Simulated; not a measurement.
## Run report: TiH2ClF3, geometry relaxation (part 1 of 2)

TiH2ClF3, computed with RKS PBE0-D4/def2-TZVP.

The geometry is a transition state displaced along its imaginary mode. The reaction was set up to form Ti1–H7 and Cl2–H6 and to break Ti1–Cl2 and H6–H7 (atoms counted from 1 in the order of the input); sticks are drawn by distance alone. Figures and captions count atoms from 1; the log counts them from 0 in places.

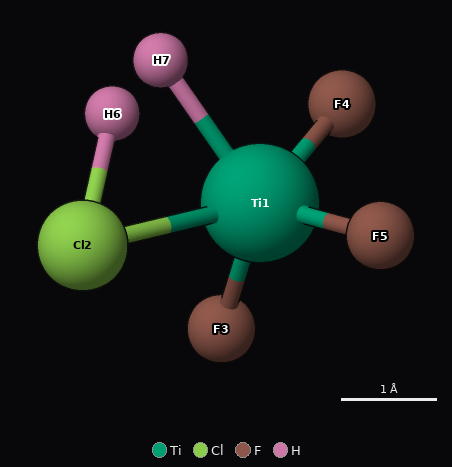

The starting structure (ball-and-stick view, seen at a tilt; atoms are numbered from 1 in the order of the input). Sticks mark near contacts. Bond lengths as drawn: Cl–H 1.58 Å, Cl–Ti 2.35 Å, F–Ti 1.75 to 1.76 Å and H–Ti 1.84 Å.

**Results in brief**

```csv
quantity,value
outcome,converged
total energy,−43815.0099 eV
mean-field energy,−43814.8898 eV
dispersion energy,−0.1200 eV
SCF solution under orbital rotations,stable
largest force (length of the vector) at the end,0.005 eV/Å
dipole moment,0.29 D
hardware,"8 threads of Oxide Virtual Turin-like, 27 GiB of memory available, shared host"
wall time,98 s (CPU time 8.8 min)
peak memory,0.54 GiB
```

**Input file**
```yaml
crystal:
  periodic: [false, false, false]
  atoms:
    - {symbol: Ti, position_ang: [-0.312819, 0.312135, -0.150425]}
    - {symbol: Cl, position_ang: [1.313657, -1.193319, -0.927330]}
    - {symbol: F, position_ang: [-1.561941, -0.505817, -1.059347]}
    - {symbol: F, position_ang: [-1.284132, 0.981756, 1.158761]}
    - {symbol: F, position_ang: [0.309177, 1.783579, -0.887535]}
    - {symbol: H, position_ang: [1.005867, -0.899097, 0.590970]}
    - {symbol: H, position_ang: [0.530290, -0.479238, 1.274805]}
basis:
  gaussian: {orbitals: def2-TZVP}
hamiltonian: {xc: pbe0, dispersion: d4}
relax: {f_tol: 0.005, max_steps: 200}
```

Command:
```bash
dft run in.yaml --threads 8 --pin off --events-out ev --progress --plain --max-ram 19148MiB
```

**Output**
```
Functional definition: PBE0
  name "PBE0"
  cite "Adamo & Barone, J. Chem. Phys. 110, 6158 (1999) doi:10.1063/1.478522"
  cite "Perdew, Burke & Ernzerhof, Phys. Rev. Lett. 77, 3865 (1996) doi:10.1103/PhysRevLett.77.3865"
  parent pbe
  parameter a = 0.25
  parameter kappa = 0.804
  parameter beta = 0.06672455060314922
  exchange = (1 - a)*pbe_x(kappa = kappa, mu = beta*pi^2/3) + a*exact_x
  correlation = pbe_c(beta = beta)
1290 factors; their error is unknown
mean field evaluation 1: about -43806.6911 eV, gradient 6.6e1 eV
mean field evaluation 2: about -43664.6187 eV, gradient 3.6e2 eV
mean field evaluation 4: about -43812.7854 eV, gradient 1.5e1 eV
mean field evaluation 8: about -43813.1909 eV, gradient 7.4e-2 eV
mean field evaluation 16: about -43813.3821 eV, gradient 1.3e-4 eV
mean field -43813.38212825 eV, -1610.1120954363 hartree, gradient 3.1e-5 eV, S^2 0.000000; 0 other end points of the search recorded, 0 dependent functions left out
the calculation of the forces begins
reference -43813.38216662 eV, -1610.1120968460 hartree; 34, 34 occupied and 153, 153 virtual orbitals, 1290 factors
relax step   1: F+E_penalty+E_count = -43813.49634539 eV  Δ(F+E_penalty+E_count) = +0.000e0 eV  max|allowed force component| = 1.352e0 eV/Å  Δτ_max = 0.0000 Å  (30 SCF iters, accepted)
these checks for a lower state are left out or cut short: starts, cluster_reference, orbital_swaps, neighbouring_geometries, increment
1290 factors; their error is unknown
mean field -43813.55048185 eV, -1610.1182823167 hartree, gradient 1.5e-5 eV, S^2 0.000000; 0 other end points of the search recorded, 0 dependent functions left out
[... from here on the field's lines of each further geometry are left out, up to the last ...]
relax step   2: F+E_penalty+E_count = -43813.66507084 eV  Δ(F+E_penalty+E_count) = -1.687e-1 eV  max|allowed force component| = 1.727e0 eV/Å  Δτ_max = 0.1227 Å  (39 SCF iters, accepted)
relax step   3: F+E_penalty+E_count = -43813.90885951 eV  Δ(F+E_penalty+E_count) = -2.438e-1 eV  max|allowed force component| = 1.359e0 eV/Å  Δτ_max = 0.1948 Å  (38 SCF iters, accepted)
relax step   4: F+E_penalty+E_count = -43814.21396334 eV  Δ(F+E_penalty+E_count) = -3.051e-1 eV  max|allowed force component| = 9.817e-1 eV/Å  Δτ_max = 0.1959 Å  (39 SCF iters, accepted)
relax step   5: F+E_penalty+E_count = -43814.39693053 eV  Δ(F+E_penalty+E_count) = -1.830e-1 eV  max|allowed force component| = 7.435e-1 eV/Å  Δτ_max = 0.1999 Å  (39 SCF iters, accepted)
relax step   6: F+E_penalty+E_count = -43814.55575258 eV  Δ(F+E_penalty+E_count) = -1.588e-1 eV  max|allowed force component| = 4.263e-1 eV/Å  Δτ_max = 0.1909 Å  (39 SCF iters, accepted)
relax step   7: F+E_penalty+E_count = -43814.67937660 eV  Δ(F+E_penalty+E_count) = -1.236e-1 eV  max|allowed force component| = 8.515e-1 eV/Å  Δτ_max = 0.1956 Å  (39 SCF iters, accepted)
relax step   8: F+E_penalty+E_count = -43814.82665062 eV  Δ(F+E_penalty+E_count) = -1.473e-1 eV  max|allowed force component| = 8.469e-1 eV/Å  Δτ_max = 0.1953 Å  (39 SCF iters, accepted)
relax step   9: F+E_penalty+E_count = -43814.93516905 eV  Δ(F+E_penalty+E_count) = -1.085e-1 eV  max|allowed force component| = 5.823e-1 eV/Å  Δτ_max = 0.2000 Å  (39 SCF iters, accepted)
relax step  10: F+E_penalty+E_count = -43814.97754091 eV  Δ(F+E_penalty+E_count) = -4.237e-2 eV  max|allowed force component| = 1.572e-1 eV/Å  Δτ_max = 0.2000 Å  (38 SCF iters, accepted)
relax step  11: F+E_penalty+E_count = -43814.99197422 eV  Δ(F+E_penalty+E_count) = -1.443e-2 eV  max|allowed force component| = 3.310e-1 eV/Å  Δτ_max = 0.1901 Å  (35 SCF iters, accepted)
relax step  12: F+E_penalty+E_count = -43814.99699944 eV  Δ(F+E_penalty+E_count) = -5.025e-3 eV  max|allowed force component| = 1.737e-1 eV/Å  Δτ_max = 0.0471 Å  (33 SCF iters, accepted)
relax step  13: F+E_penalty+E_count = -43814.99814040 eV  Δ(F+E_penalty+E_count) = -1.141e-3 eV  max|allowed force component| = 2.795e-2 eV/Å  Δτ_max = 0.0393 Å  (33 SCF iters, accepted)
relax step  14: F+E_penalty+E_count = -43814.99867611 eV  Δ(F+E_penalty+E_count) = -5.357e-4 eV  max|allowed force component| = 4.633e-2 eV/Å  Δτ_max = 0.0374 Å  (32 SCF iters, accepted)
relax step  15: F+E_penalty+E_count = -43814.99908069 eV  Δ(F+E_penalty+E_count) = -4.046e-4 eV  max|allowed force component| = 5.401e-2 eV/Å  Δτ_max = 0.0401 Å  (32 SCF iters, accepted)
relax step  16: F+E_penalty+E_count = -43814.99960692 eV  Δ(F+E_penalty+E_count) = -5.262e-4 eV  max|allowed force component| = 8.900e-2 eV/Å  Δτ_max = 0.0728 Å  (33 SCF iters, accepted)
relax step  17: F+E_penalty+E_count = -43815.00033839 eV  Δ(F+E_penalty+E_count) = -7.315e-4 eV  max|allowed force component| = 1.099e-1 eV/Å  Δτ_max = 0.0642 Å  (32 SCF iters, accepted)
relax step  18: F+E_penalty+E_count = -43815.00130808 eV  Δ(F+E_penalty+E_count) = -9.697e-4 eV  max|allowed force component| = 1.909e-1 eV/Å  Δτ_max = 0.1421 Å  (40 SCF iters, accepted)
relax step  19: F+E_penalty+E_count = -43815.00311654 eV  Δ(F+E_penalty+E_count) = -1.808e-3 eV  max|allowed force component| = 1.583e-1 eV/Å  Δτ_max = 0.0578 Å  (32 SCF iters, accepted)
relax step  20: F+E_penalty+E_count = -43815.00592802 eV  Δ(F+E_penalty+E_count) = -2.811e-3 eV  max|allowed force component| = 1.797e-1 eV/Å  Δτ_max = 0.1918 Å  (39 SCF iters, accepted)
relax step  21: F+E_penalty+E_count = -43815.00707323 eV  Δ(F+E_penalty+E_count) = -1.145e-3 eV  max|allowed force component| = 1.682e-1 eV/Å  Δτ_max = 0.0700 Å  (33 SCF iters, accepted)
relax step  22: F+E_penalty+E_count = -43815.00831627 eV  Δ(F+E_penalty+E_count) = -1.243e-3 eV  max|allowed force component| = 9.522e-2 eV/Å  Δτ_max = 0.0288 Å  (34 SCF iters, accepted)
relax step  23: F+E_penalty+E_count = -43815.00888023 eV  Δ(F+E_penalty+E_count) = -5.640e-4 eV  max|allowed force component| = 4.299e-2 eV/Å  Δτ_max = 0.0237 Å  (34 SCF iters, accepted)
relax step  24: F+E_penalty+E_count = -43815.00900616 eV  Δ(F+E_penalty+E_count) = -1.259e-4 eV  max|allowed force component| = 2.635e-2 eV/Å  Δτ_max = 0.0284 Å  (35 SCF iters, accepted)
relax step  25: F+E_penalty+E_count = -43815.00910387 eV  Δ(F+E_penalty+E_count) = -9.771e-5 eV  max|allowed force component| = 4.196e-2 eV/Å  Δτ_max = 0.0252 Å  (35 SCF iters, accepted)
relax step  26: F+E_penalty+E_count = -43815.00917466 eV  Δ(F+E_penalty+E_count) = -7.079e-5 eV  max|allowed force component| = 5.803e-2 eV/Å  Δτ_max = 0.0204 Å  (34 SCF iters, accepted)
relax step  27: F+E_penalty+E_count = -43815.00928046 eV  Δ(F+E_penalty+E_count) = -1.058e-4 eV  max|allowed force component| = 3.286e-2 eV/Å  Δτ_max = 0.0122 Å  (27 SCF iters, accepted)
relax step  28: F+E_penalty+E_count = -43815.00940194 eV  Δ(F+E_penalty+E_count) = -1.215e-4 eV  max|allowed force component| = 2.187e-3 eV/Å  Δτ_max = 0.0270 Å  (34 SCF iters, accepted)
relax step  29: F+E_penalty+E_count = -43815.00135411 eV  Δ(F+E_penalty+E_count) = +8.048e-3 eV  max|allowed force component| = 5.739e-1 eV/Å  Δτ_max = 0.1106 Å  (33 SCF iters, rejected (line search))
relax step  30: F+E_penalty+E_count = -43815.00897147 eV  Δ(F+E_penalty+E_count) = +4.305e-4 eV  max|allowed force component| = 1.654e-1 eV/Å  Δτ_max = 0.0550 Å  (34 SCF iters, rejected (line search))
relax step  31: F+E_penalty+E_count = -43815.00944936 eV  Δ(F+E_penalty+E_count) = -4.742e-5 eV  max|allowed force component| = 2.254e-3 eV/Å  Δτ_max = 0.0128 Å  (28 SCF iters, accepted)
relax step  32: F+E_penalty+E_count = -43815.00242234 eV  Δ(F+E_penalty+E_count) = +7.027e-3 eV  max|allowed force component| = 5.303e-1 eV/Å  Δτ_max = 0.0996 Å  (32 SCF iters, rejected (line search))
relax step  33: F+E_penalty+E_count = -43815.00948973 eV  Δ(F+E_penalty+E_count) = -4.037e-5 eV  max|allowed force component| = 7.227e-3 eV/Å  Δτ_max = 0.0114 Å  (27 SCF iters, accepted)
relax step  34: F+E_penalty+E_count = -43815.00900638 eV  Δ(F+E_penalty+E_count) = +4.833e-4 eV  max|allowed force component| = 1.662e-1 eV/Å  Δτ_max = 0.0489 Å  (34 SCF iters, rejected (line search))
relax step  35: F+E_penalty+E_count = -43815.00950628 eV  Δ(F+E_penalty+E_count) = -1.655e-5 eV  max|allowed force component| = 3.656e-3 eV/Å  Δτ_max = 0.0057 Å  (27 SCF iters, accepted)
relax step  36: F+E_penalty+E_count = -43815.00956927 eV  Δ(F+E_penalty+E_count) = -6.299e-5 eV  max|allowed force component| = 2.706e-2 eV/Å  Δτ_max = 0.0244 Å  (34 SCF iters, accepted)
relax step  37: F+E_penalty+E_count = -43815.00959142 eV  Δ(F+E_penalty+E_count) = -2.215e-5 eV  max|allowed force component| = 4.270e-2 eV/Å  Δτ_max = 0.0156 Å  (35 SCF iters, accepted)
relax step  38: F+E_penalty+E_count = -43815.00963901 eV  Δ(F+E_penalty+E_count) = -4.759e-5 eV  max|allowed force component| = 2.188e-2 eV/Å  Δτ_max = 0.0056 Å  (26 SCF iters, accepted)
relax step  39: F+E_penalty+E_count = -43815.00967621 eV  Δ(F+E_penalty+E_count) = -3.720e-5 eV  max|allowed force component| = 1.320e-2 eV/Å  Δτ_max = 0.0161 Å  (34 SCF iters, accepted)
relax step  40: F+E_penalty+E_count = -43815.00970845 eV  Δ(F+E_penalty+E_count) = -3.224e-5 eV  max|allowed force component| = 2.384e-2 eV/Å  Δτ_max = 0.0205 Å  (35 SCF iters, accepted)
relax step  41: F+E_penalty+E_count = -43815.00973331 eV  Δ(F+E_penalty+E_count) = -2.485e-5 eV  max|allowed force component| = 2.073e-2 eV/Å  Δτ_max = 0.0090 Å  (26 SCF iters, accepted)
relax step  42: F+E_penalty+E_count = -43815.00976042 eV  Δ(F+E_penalty+E_count) = -2.712e-5 eV  max|allowed force component| = 1.556e-2 eV/Å  Δτ_max = 0.0133 Å  (34 SCF iters, accepted)
relax step  43: F+E_penalty+E_count = -43815.00977707 eV  Δ(F+E_penalty+E_count) = -1.665e-5 eV  max|allowed force component| = 1.338e-2 eV/Å  Δτ_max = 0.0119 Å  (27 SCF iters, accepted)
relax step  44: F+E_penalty+E_count = -43815.00979022 eV  Δ(F+E_penalty+E_count) = -1.315e-5 eV  max|allowed force component| = 1.270e-2 eV/Å  Δτ_max = 0.0104 Å  (26 SCF iters, accepted)
relax step  45: F+E_penalty+E_count = -43815.00979867 eV  Δ(F+E_penalty+E_count) = -8.443e-6 eV  max|allowed force component| = 1.285e-2 eV/Å  Δτ_max = 0.0099 Å  (26 SCF iters, accepted)
relax step  46: F+E_penalty+E_count = -43815.00980606 eV  Δ(F+E_penalty+E_count) = -7.397e-6 eV  max|allowed force component| = 7.175e-3 eV/Å  Δτ_max = 0.0067 Å  (25 SCF iters, accepted)
the calculation of the forces begins
reference -43814.88982661 eV, -1610.1675023288 hartree; 34, 34 occupied and 153, 153 virtual orbitals, 1290 factors
relax step  47: F+E_penalty+E_count = -43815.00981191 eV  Δ(F+E_penalty+E_count) = -5.844e-6 eV  max|allowed force component| = 3.268e-3 eV/Å  Δτ_max = 0.0084 Å  (26 SCF iters, accepted)
1290 factors; their error is unknown
mean field evaluation 352: about -43814.8898 eV, gradient 1.6e-1 eV
```

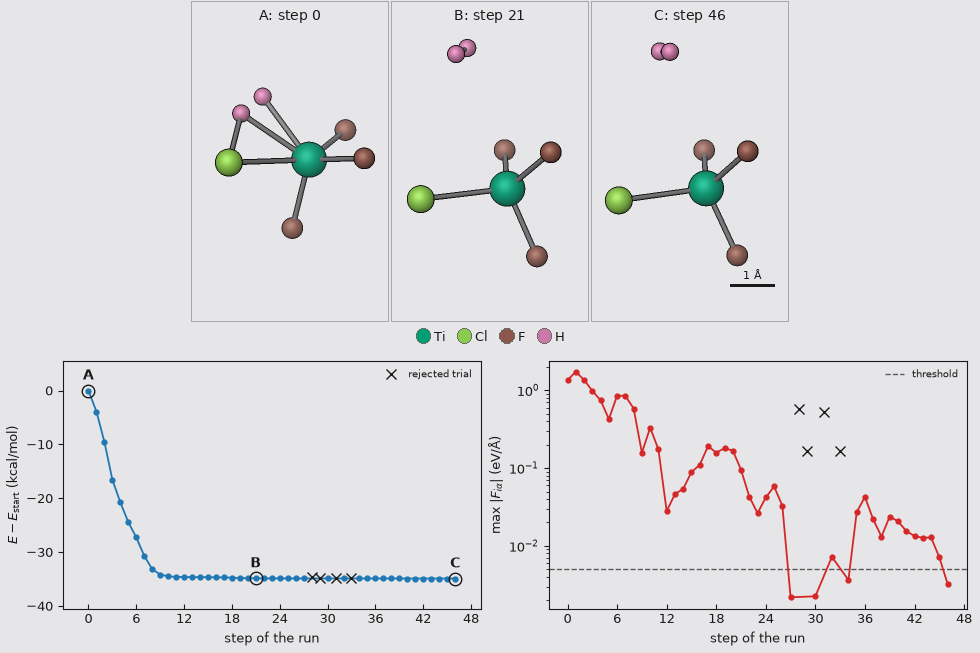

Frames of the relaxation (ball-and-stick view, seen at a tilt) above the curves, on which the letters mark them (the first geometry is step 0 here and step 1 in the log).

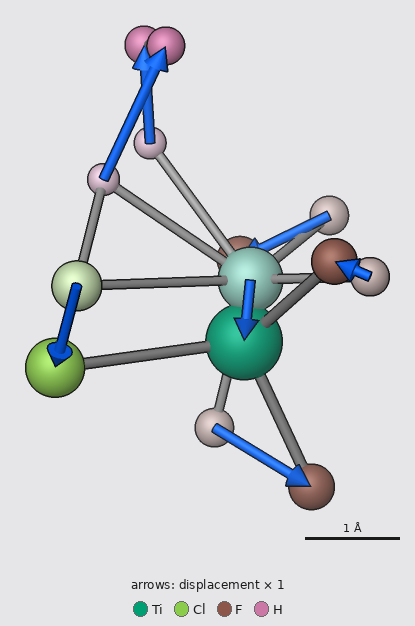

Start (faint) and end (solid) with the displacements as blue arrows, at true length (ball-and-stick view, seen at a tilt). The two geometries are laid on each other by the best rigid fit. The energy falls by 34.9 kcal/mol in 46 geometry steps. Largest force component: 1.4 eV/Å at the start, 0.0033 eV/Å at the end. The line search rejected the trial steps at points 28, 29, 31, 33 (counted from 0) and went back. The largest move after the best rigid fit is that of H6, 1.61 Å. Largest moves by element: H 1.61 Å, F 1.26 Å, Cl 1.15 Å, Ti 0.67 Å. Among the contacts that change: Cl2–H6 1.577 → 3.635 Å, Ti1–H7 1.835 → 3.344 Å, Ti1–H6 1.938 → 3.348 Å, H6–H7 0.933 → 0.747 Å. Bonds break: Cl2–H6 (1.58 → 3.64 Å), Ti1–H6 (1.94 → 3.35 Å), Ti1–H7 (1.84 → 3.34 Å). Among the angles that change: Cl2–Ti1–F4 150.6° → 110.1°, Cl2–Ti1–F3 91.3° → 109.2°, Cl2–Ti1–F5 98.8° → 110.1°. (Atoms are counted from 1 in the order of the input.)

```
mean field -43814.88978627 eV, -1610.1675008465 hartree, gradient 1.6e-5 eV, S^2 0.000000; 1 other end points of the search recorded, 0 dependent functions left out
the calculation of the forces begins
reference -43814.88982661 eV, -1610.1675023288 hartree; 34, 34 occupied and 153, 153 virtual orbitals, 1290 factors
Total energy: -43815.00985224 eV, -1610.1719131895 hartree
Atom 0 at    -0.608247     0.159372    -0.720659 Å, force    -0.001797    -0.001204    -0.001883 eV/Å
Atom 1 at     0.514909    -1.593256    -1.352670 Å, force     0.000485     0.000251     0.000611 eV/Å
Atom 2 at    -1.768592     0.565549    -1.946128 Å, force     0.000515     0.000418     0.001001 eV/Å
Atom 3 at    -1.454348    -0.175360     0.758815 Å, force    -0.000300    -0.000261     0.000492 eV/Å
Atom 4 at     0.464003     1.507604    -0.499514 Å, force     0.001142     0.000780    -0.000104 eV/Å
Atom 5 at     1.686323    -0.024502     1.710276 Å, force    -0.003268    -0.002330     0.002052 eV/Å
Atom 6 at     1.166051    -0.439407     2.049779 Å, force     0.003224     0.002346    -0.002170 eV/Å
Dipole moment:     0.043994    -0.037892     0.016462 e Å
```

**Trajectory as extended XYZ (Å, eV, eV/Å), 30 of the 47 frames kept, from step=1 to step=47**
```
7
Properties=species:S:1:pos:R:3:forces:R:3 step=1 energy=-43813.49634
Ti   -0.3128    0.3121   -0.1504   -0.5934   0.6521  -0.7132
Cl    1.3137   -1.1933   -0.9273    0.6426  -0.4234  -1.3105
F    -1.5619   -0.5058   -1.0593    0.1745   0.2944   0.1837
F    -1.2841    0.9818    1.1588    0.2254  -0.1736   0.0051
F     0.3092    1.7836   -0.8875   -0.1943  -0.6328   0.2614
H     1.0059   -0.8991    0.5910   -0.5101   0.4482   1.3520
H     0.5303   -0.4792    1.2748    0.2554  -0.1649   0.2216
7
Properties=species:S:1:pos:R:3:forces:R:3 step=3 energy=-43813.90886
Ti   -0.3546    0.2467   -0.2958    0.3747  -0.4932  -0.1150
Cl    1.4530   -1.1777   -0.9920   -0.8573   0.4517  -0.6524
F    -1.7493   -0.3580   -1.1596    0.5574   0.2275   0.1958
F    -1.0944    0.8075    1.2288    0.0795  -0.0992  -0.6691
F     0.2953    1.7043   -0.9503   -0.2533   0.0292  -0.0483
H     0.9073   -0.7632    0.7982    0.7423  -0.6125  -0.0702
H     0.5427   -0.4597    1.3706   -0.6433   0.4965   1.3591
7
Properties=species:S:1:pos:R:3:forces:R:3 step=4 energy=-43814.21396
Ti   -0.3177    0.2419   -0.3224    0.4886  -0.5809  -0.5307
Cl    1.3888   -1.1700   -1.1769   -0.9817   0.6707   0.3384
F    -1.7063   -0.3614   -1.1759    0.3297   0.1932   0.0822
F    -1.0880    0.7989    1.1767    0.0910  -0.1064  -0.2740
F     0.2675    1.7281   -0.9730   -0.1746   0.0155  -0.0511
H     0.9265   -0.7797    0.9515    0.2257  -0.1806   0.3051
H     0.5294   -0.4578    1.5200    0.0212  -0.0114   0.1301
```
